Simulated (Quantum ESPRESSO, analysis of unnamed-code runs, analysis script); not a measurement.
# How much does a low cutoff cost Si_Al in AlN (P6_3mc)? (Quantum ESPRESSO)

Aim: the levels and formation energies of Si_Al in AlN (P6_3mc), first at a low plane-wave cutoff, which gives cheap structures, then at a higher one. The model is a cell of 144 host atoms with 1 Al taken out and 1 Si put in.

Program: Quantum ESPRESSO 7.5. Level of theory: two cutoffs on one cell. Results are calculated unless marked as measured.

## Step 1: The starting structure

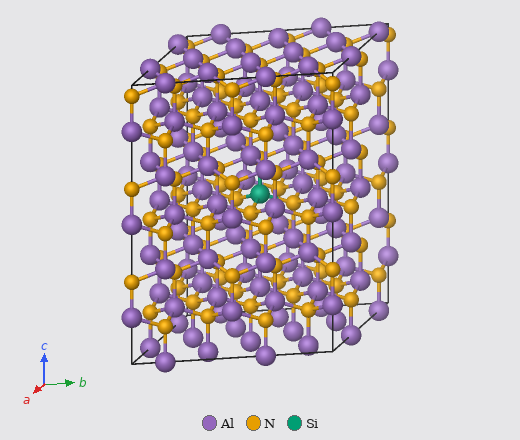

The starting structure, seen slightly off an axis (aluminium purple, nitrogen orange, silicon teal). Some periodic images of atoms are drawn too.

The cell holds 144 atoms: 71 Al, 72 N and 1 Si. Its edges and angles: a = 10.791 Å, b = 10.791 Å, c = 14.967 Å, α = 90.0°, β = 90.0°, γ = 120.0°. It derives from AlN (space group P6_3mc). Nearest the centre at fractional (0.667, 0.500, 0.500): Si122 at 0.00 Å, N132 at 1.89 Å, N94 at 1.89 Å, N131 at 1.89 Å, N128 at 1.90 Å, Al114 at 3.08 Å, Al126 at 3.08 Å, Al76 at 3.08 Å.

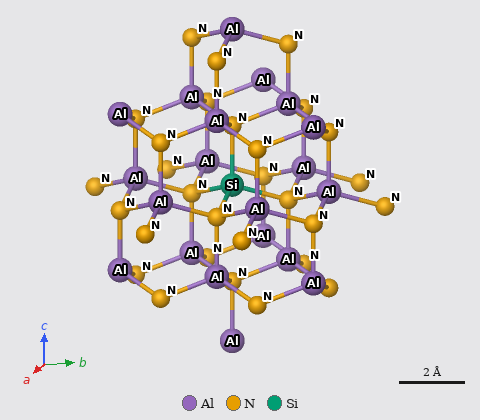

The atoms within 5 Å of the centre.

The host's dielectric constants go in as inputs: (4.51, 4.51, 4.73) along x, y and z for the electrons alone, (8.19, 8.19, 9.69) along x, y and z with the ions, from a response run on this crystal (DFPT, PBEsol, ph.x of Quantum ESPRESSO) at that run's own cell.

The cell's shortest repeat is 10.8 Å.

## Step 2: The charge states at 27 Ry

Each charge needs its own total energy at its own relaxed structure. The first state starts from small random displacements of the atoms near the defect, and the others from the structure of a charge already relaxed. A uniform background keeps charged cells neutral.

Method: Quantum ESPRESSO plane-wave DFT, PBEsol, GBRV 1.5 PBEsol potentials. One state in full; the table below says how the others differ.

pw.in

```
&CONTROL
  calculation = 'relax'
  prefix = 'pwscf'
  outdir = './tmp'
  pseudo_dir = './pseudo'
  tprnfor = .true.
  disk_io = 'low'
  nstep = 70
  forc_conv_thr = 0.0019
  etot_conv_thr = 0.0001
/
&SYSTEM
  ibrav = 0
  nat = 144
  ntyp = 3
  ecutwfc = 27
  ecutrho = 216
  nbnd = 292
  occupations = 'fixed'
  tot_charge = 1
  nosym = .true.
/
&ELECTRONS
  conv_thr = 1d-07
  electron_maxstep = 100
  mixing_beta = 0.5
/
&IONS
  ion_dynamics = 'bfgs'
/
ATOMIC_SPECIES
Al    26.9815 al_pbesol_v1.uspp.F.UPF
N     14.0070 n_pbesol_v1.2.uspp.F.UPF
Si    28.0850 si_pbesol_v1.uspp.F.UPF
CELL_PARAMETERS angstrom
   9.3449668902    5.3953192612    0.0000000000
  -9.3449670906    5.3953192630    0.0000000000
   0.0000000000    0.0000000000   14.9667485472
ATOMIC_POSITIONS crystal
Al     0.0000000000    0.1666666650    0.1663738426
Al     0.1666666666   -0.0000000016    0.1663738426
[... 73 atom lines left out ...]
Al     0.5040790121    0.3352466306    0.3352005449
[... 10 atom lines left out ...]
Al     0.8355985963    0.3364892578    0.5023589883
Al     0.5034169341    0.3346539108    0.6689293514
[... 5 atom lines left out ...]
N      0.4983052692    0.3302184269    0.4575783932
[... 18 atom lines left out ...]
Al     0.6621741824    0.6624962997    0.3342100889
Al     0.8287046799    0.4955399192    0.3323964232
[... 7 atom lines left out ...]
Si     0.6627974736    0.4990685794    0.5018983111
[... 2 atom lines left out ...]
Al     0.6624358246    0.6619371455    0.6655800735
Al     0.8342046085    0.5039699066    0.6642829816
[... 1 atom line left out ...]
N      0.6657535694    0.4964912236    0.6294075437
[... 2 atom lines left out ...]
N      0.6658500856    0.6704965621    0.4590423201
N      0.8348808022    0.4976641420    0.4625733264
[... 11 atom lines left out ...]
N      0.8333333333    0.5000000016    0.7936261574
K_POINTS crystal
1
0.25 0.25 0.25 1.0
```

pp_potential.in

```
&INPUTPP
  prefix = 'pwscf'
  outdir = './tmp'
  filplot = 'potential.dat'
  plot_num = 11
/
&PLOT
  nfile = 1
  filepp(1) = 'potential.dat'
  iflag = 3
  output_format = 6
  fileout = 'potential.cube'
/
```

Started as:

```
$ OMP_NUM_THREADS=1 mpirun -n 4 pw.x -in pw.in > pw.out
$ OMP_NUM_THREADS=1 mpirun -n 4 pp.x -in pp_potential.in > pp_potential.out
```

The log of the run:

```text
[shortened: banners, details of potentials and solvers, and blank lines are left out]
     one sub-group per band group will be used
     scalapack distributed-memory algorithm (size of sub-group:  2*  2 procs)
     bravais-lattice index     =            0
     lattice parameter (alat)  =      20.3914  a.u.
     unit-cell volume          =   10184.7173 (a.u.)^3
     number of atoms/cell      =          144
     number of atomic types    =            3
     number of electrons       =       576.00
     number of Kohn-Sham states=          292
     kinetic-energy cutoff     =      27.0000  Ry
     charge density cutoff     =     216.0000  Ry
     scf convergence threshold =      1.0E-07
     mixing beta               =       0.5000
     number of iterations used =            8  plain     mixing
     energy convergence thresh.=      1.0E-04
     force convergence thresh. =      1.9E-03
     Exchange-correlation= SLA  PW   PSX  PSC
                           (   1   4  10   8   0   0   0)
[...]
total energy              =   -1944.17028238 Ry
     estimated scf accuracy    <          3.1E-09 Ry
     iteration #  7     ecut=    27.00 Ry     beta= 0.50
[...]
k = 0.0000 0.5000 0.1802 ( 24137 PWs)   bands (ev):
    -8.5445  -7.8947  -7.7541  -7.7223  -7.5584  -7.4911  -7.4562  -7.2526
[...]
highest occupied, lowest unoccupied level (ev):     6.8846   11.9550
!    total energy              =   -1944.17028238 Ry
     estimated scf accuracy    <          2.7E-10 Ry
[...]
convergence has been achieved in   7 iterations
     Forces acting on atoms (cartesian axes, Ry/au):
     atom    1 type  1   force =    -0.00013805   -0.00013531    0.00057765
[...]
Total force =     0.006695     Total SCF correction =     0.000034
[...]
bfgs converged in   8 scf cycles and   7 bfgs steps
[...]
End of BFGS Geometry Optimization
     Final energy             =   -1944.1702823825 Ry
[...]
ATOMIC_POSITIONS (crystal)
Al               0.0000188677        0.1666995310        0.1662161334
[...]
JOB DONE.
```

The job ended after 18 min (4 MPI ranks of Arm Neoverse V2, shared host; peak memory 3.2 GiB; 71 min of CPU time).

The runs, on 4 MPI ranks of Arm Neoverse V2, shared host:

```csv
charge,moment held (μB),k-points,occupations,outcome,force calls,largest force component (eV/Å),time
+1,no spin,"one point at (¼, ¼, ¼)",fixed,converged,8,0.033,18 min
0,1,"one point at (¼, ¼, ¼)",fixed,converged,4,0.022,20 min
```

## Step 3: The charge states at 40 Ry

Each charge needs its own total energy at its own relaxed structure. These runs start from structures relaxed at a lower cutoff in the same cell. A uniform background keeps charged cells neutral.

Method: Quantum ESPRESSO plane-wave DFT, PBEsol, GBRV 1.5 PBEsol potentials. One state in full; the table below says how the others differ.

pw.in

```
&CONTROL
  calculation = 'relax'
  prefix = 'pwscf'
  outdir = './tmp'
  pseudo_dir = './pseudo'
  tprnfor = .true.
  disk_io = 'low'
  nstep = 70
  forc_conv_thr = 0.00097
  etot_conv_thr = 0.0001
/
&SYSTEM
  ibrav = 0
  nat = 144
  ntyp = 3
  ecutwfc = 40
  ecutrho = 324
  nbnd = 292
  occupations = 'fixed'
  tot_charge = 1
  nosym = .true.
/
&ELECTRONS
  conv_thr = 1d-07
  electron_maxstep = 100
  mixing_beta = 0.5
/
&IONS
  ion_dynamics = 'bfgs'
/
ATOMIC_SPECIES
Al    26.9815 al_pbesol_v1.uspp.F.UPF
N     14.0070 n_pbesol_v1.2.uspp.F.UPF
Si    28.0850 si_pbesol_v1.uspp.F.UPF
CELL_PARAMETERS angstrom
   9.3449668904    5.3953192611    0.0000000000
  -9.3449670910    5.3953192630    0.0000000000
   0.0000000000    0.0000000000   14.9667485474
ATOMIC_POSITIONS crystal
Al     0.0000188677    0.1666995310    0.1662161334
Al     0.1666461952   -0.0000233203    0.1662144019
[... 73 atom lines left out ...]
Al     0.5010761020    0.3344378465    0.3318066622
[... 11 atom lines left out ...]
Al     0.4984713319    0.3317455861    0.6664425790
[... 5 atom lines left out ...]
N      0.5099666860    0.3433998287    0.4624143829
[... 18 atom lines left out ...]
Al     0.6663291830    0.6651807571    0.3317677119
Al     0.8317168654    0.4998427626    0.3318465588
[... 1 atom line left out ...]
N      0.6664384241    0.4998982648    0.2928769338
[... 5 atom lines left out ...]
Si     0.6663605759    0.4998806697    0.5005595131
[... 2 atom lines left out ...]
Al     0.6662722383    0.6678586532    0.6661394463
Al     0.8347773636    0.5002265479    0.6661511729
[... 1 atom line left out ...]
N      0.6664554790    0.4998391573    0.6199044791
[... 2 atom lines left out ...]
N      0.6662331206    0.6562495715    0.4623967315
N      0.8228250624    0.4999430050    0.4624959988
[... 11 atom lines left out ...]
N      0.8322952041    0.5001725676    0.7925429905
K_POINTS crystal
1
0.25 0.25 0.25 1.0
```

pp_potential.in is that of step 2.

The log of the run:

```text
[shortened: banners, details of potentials and solvers, and blank lines are left out]
[banner, memory and clock lines left out]
     one sub-group per band group will be used
     bravais-lattice index     =            0
     lattice parameter (alat)  =      20.3914  a.u.
     unit-cell volume          =   10184.7173 (a.u.)^3
     number of atoms/cell      =          144
     number of atomic types    =            3
     number of electrons       =       576.00
     number of Kohn-Sham states=          292
     kinetic-energy cutoff     =      40.0000  Ry
     charge density cutoff     =     324.0000  Ry
     scf convergence threshold =      1.0E-07
     mixing beta               =       0.5000
     number of iterations used =            8  plain     mixing
     energy convergence thresh.=      1.0E-04
     force convergence thresh. =      9.7E-04
     Exchange-correlation= SLA  PW   PSX  PSC
                           (   1   4  10   8   0   0   0)
     nstep                     =           70
[...]
energy             new  =   -1945.4918742712 Ry
     new trust radius        =       0.0023681594 bohr
[...]
ATOMIC_POSITIONS (crystal)
Al               0.0000082764        0.1666967388        0.1662355590
[...]
Self-consistent Calculation
[...]
k = 0.0000 0.5000 0.1802 ( 43506 PWs)   bands (ev):
    -8.5182  -7.8680  -7.7270  -7.6951  -7.5306  -7.4624  -7.4281  -7.2236
[...]
highest occupied, lowest unoccupied level (ev):     6.8714   11.9691
!    total energy              =   -1945.49195376 Ry
[...]
convergence has been achieved in   6 iterations
     Forces acting on atoms (cartesian axes, Ry/au):
     atom    1 type  1   force =    -0.00002071   -0.00013843    0.00038196
[...]
Total force =     0.003460     Total SCF correction =     0.000036
[...]
bfgs converged in   3 scf cycles and   2 bfgs steps
[...]
End of BFGS Geometry Optimization
     Final energy             =   -1945.4919537609 Ry
[...]
ATOMIC_POSITIONS (crystal)
Al              -0.0000096734        0.1666878044        0.1662696723
```

Wall time 12 min (4 MPI ranks); peak memory 5.6 GiB.

The runs, on 4 MPI ranks of Arm Neoverse V2, shared host:

```csv
charge,moment held (μB),k-points,occupations,outcome,force calls,largest force component (eV/Å),time
+1,no spin,"one point at (¼, ¼, ¼)",fixed,converged,3,0.015,12 min
0,1,"one point at (¼, ¼, ¼)",fixed,converged,3,0.015,26 min
```

## Step 4: Corrections

A charged cell interacts with its periodic copies and the background. The energy of a point charge, screened by the host's static dielectric constant, removes the leading part. The potential at far atoms (Gaussian weight of 0.7 Å), less the host's and less the model's, gives a shift, which enters times the charge. Each cutoff has its own host run, band edges and elemental references.

The cutoff of 27 Ry, by state, in eV:

```csv
charge,moment (μB),"energy over the host, electrons at the valence top",point-charge term,shift at far sites,its spread,correction
+1,0,-41.100,0.200,0.009,0.010,0.209
0,1,-36.177,0.000,0.080,0.025,0.000
```

The cutoff of 40 Ry, by state, in eV:

```csv
charge,moment (μB),"energy over the host, electrons at the valence top",point-charge term,shift at far sites,its spread,correction
+1,0,-41.105,0.200,0.010,0.010,0.210
0,1,-36.156,0.000,0.078,0.024,0.000
```

## Step 5: Side by side

Gap and levels in eV, each from its own valence top; in brackets without the correction:

```csv
cutoff,gap,(+1/0)
27 Ry,4.038,4.714 (4.923)
40 Ry,4.075,4.739 (4.950)
```

Formation energies in eV, Fermi level at the valence top, the exchanged atoms taken from or given to their elements:

```csv
charge,27 Ry,40 Ry,difference
+1,-1.506,-1.509,-0.003
0,3.208,3.230,0.022
```

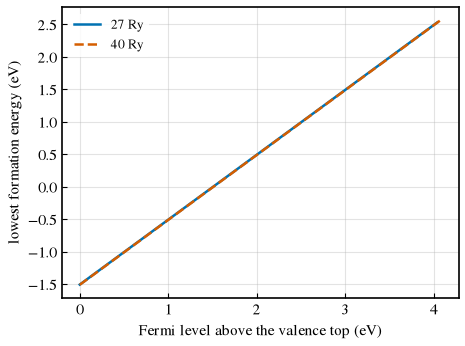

Lowest formation energy against the Fermi level, by cutoff.

## Step 6: Results

* difference in the gap: 0.037 eV
* largest difference in a level: 0.025 eV
* largest difference in a formation energy: 0.022 eV

**Reading.** The corrected levels differ by at most 0.025 eV, the gaps by 0.037 eV and the formation energies by 0.022 eV. The cutoff of 27 Ry gives no stable level inside the gap between charges 0 and +1 (the lowest state changes at (+1/0) 4.71 eV), in a gap of 4.04 eV. The cutoff of 40 Ry gives no stable level inside the gap between charges 0 and +1 (the lowest state changes at (+1/0) 4.74 eV), in a gap of 4.08 eV. From the first structures the second relaxations gained at most 0.001 eV. The remarks that follow take the numbers of the cutoff of 40 Ry. Of the steps between neighbouring charges, (+1/0) (4.74 eV) lies outside the gap. Where such a step puts a carrier into a host band, it costs more at these k-points than at the band edge (no band-filling term is applied), and its value means little; where the carrier stays bound, the too small gap or a large relaxation puts the step outside. At charge 0 the farther half of the atoms holds 43 % of the site moments, so the unpaired carrier is spread over the cell. At charge 0 the highest filled level, taken at these k-points, reaches the height of the host's conduction bottom or passes it, so a bound state there is at best a resonance with the band. Under Al-rich conditions the lowest formation energy of the charges run is negative for Fermi levels from 0.00 to 1.51 eV. Under N-rich conditions the lowest formation energy of the charges run is negative for Fermi levels from 0.00 to 4.08 eV. The foreign element is taken from its own standard phase; compounds that it forms with the host's elements would lower its chemical potential, for oxides and fluorides by several eV, and raise these energies as much, so the negative values may come from the reference alone. Where the chemical potentials rest on the N2 molecule, as in the limit rich in that element, it is taken at 0 K, with no correction of the binding and no zero-point energy. Core time for the states listed: 2.5 h with the cutoff of 27 Ry, the first from displaced ideal sites and the others chained to it, 2.5 h with the cutoff of 40 Ry from relaxed ones, on shared hosts. Two cutoffs alone don't show that the higher one is converged. Limits: one k-point off the zone centre stands for the whole zone; the host was not tested for a distortion of lower energy; PBEsol makes the gap too small and tends to spread out bound carriers.

[Logs are printed without paths, hosts, clocks, repeated set-up lines and the standing remarks that a program may print on its own settings, such as how far it seeks lower states.]

[Hosts, paths, dates, database ids (printed as entryN), source tags and the programs' standing remarks are cut or masked in the printed files.]

[Where a table of states has a column of steps, it counts the stored structures, which are thinned; the runs took as many ionic steps or more.]

[For some hosts the program warned that the k-mesh of the response run may be too coarse for force constants and the static dielectric constant; such warnings are not shown here.]
